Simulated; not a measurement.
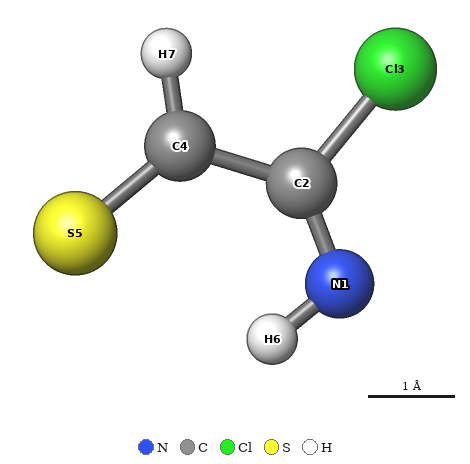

The input geometry (ball-and-stick view, seen on its broad side; atoms are numbered from 1 in the order of the input). Bond lengths as drawn: C–C 1.49 Å, C–Cl 1.74 Å, C–H 1.09 Å, C–N 1.25 Å, C–S 1.60 Å and H–N 1.03 Å.

# Run report: C2H2ClNS, single-point calculation

- system: C2H2ClNS
- method: RHF-MP2, frozen core/def2-QZVPP

The geometry comes from this level: PBE0-D4/def2-TZVP.

Output
```
Functional definition: HF
  name "HF"
  cite "Fock, Z. Phys. 61, 126 (1930) doi:10.1007/BF01340294"
  parent pbe
  exchange = exact_x
  correlation = 0
2243 factors; integrals over basis functions are off by at most 6.6e-4 eV
mean field evaluation 1: about -26893.0268 eV, gradient 3.6e1 eV
mean field evaluation 2: about -26893.2316 eV, gradient 3.6e1 eV
mean field evaluation 4: about -26896.5176 eV, gradient 4.4e0 eV
mean field evaluation 8: about -26896.6289 eV, gradient 8.0e-1 eV
mean field evaluation 16: about -26896.6338 eV, gradient 2.0e-6 eV
mean field -26896.63384808 eV, -988.4330627238 hartree, gradient 1.9e-6 eV, S^2 0.000000; 0 other end points of the search recorded, 0 dependent functions left out; unrestricted orbitals would lower it
13 core orbitals not correlated: weight in the atoms' cores, before any rotation towards them, 1.000 or more for the frozen orbitals, at most 0.000 for the correlated occupied ones
reference -26896.63384808 eV, -988.4330627238 hartree; 14, 14 occupied and 344, 344 virtual orbitals, 2243 factors
second order -25.59411903 eV of doubles, -0.00000000 eV of singles
Total energy: -26922.22796712 eV, -989.3736292500 hartree
```

This output came from the following input.

The input
```yaml
crystal:
  periodic: [false, false, false]
  atoms:
    - {symbol: N, position_ang: [-0.482845, 0.102462, 1.470669]}
    - {symbol: C, position_ang: [0.195392, -0.333448, 0.512788]}
    - {symbol: Cl, position_ang: [1.366976, -1.587251, 0.783760]}
    - {symbol: C, position_ang: [0.133602, 0.099010, -0.910256]}
    - {symbol: S, position_ang: [-0.856321, 1.241943, -1.444399]}
    - {symbol: H, position_ang: [-1.113757, 0.830915, 1.120726]}
    - {symbol: H, position_ang: [0.818152, -0.421529, -1.578987]}
basis:
  gaussian: {orbitals: "def2-QZVPP.json"}
correlation: {method: mp2}
```

Launched with:
```bash
dft run in.yaml --threads 2 --pin off --events-out ev --progress --plain --max-ram 4352MiB
```

Summary

- outcome: converged
- total energy: −26922.2280 eV
- mean-field energy: −26896.6338 eV
- SCF solution under orbital rotations: stable within restricted orbitals
- hardware: 2 threads of Arm Neoverse V1, 23 GiB of memory available, shared host
- wall time: 26 s (CPU time 51 s)
- peak memory: 1.7 GiB
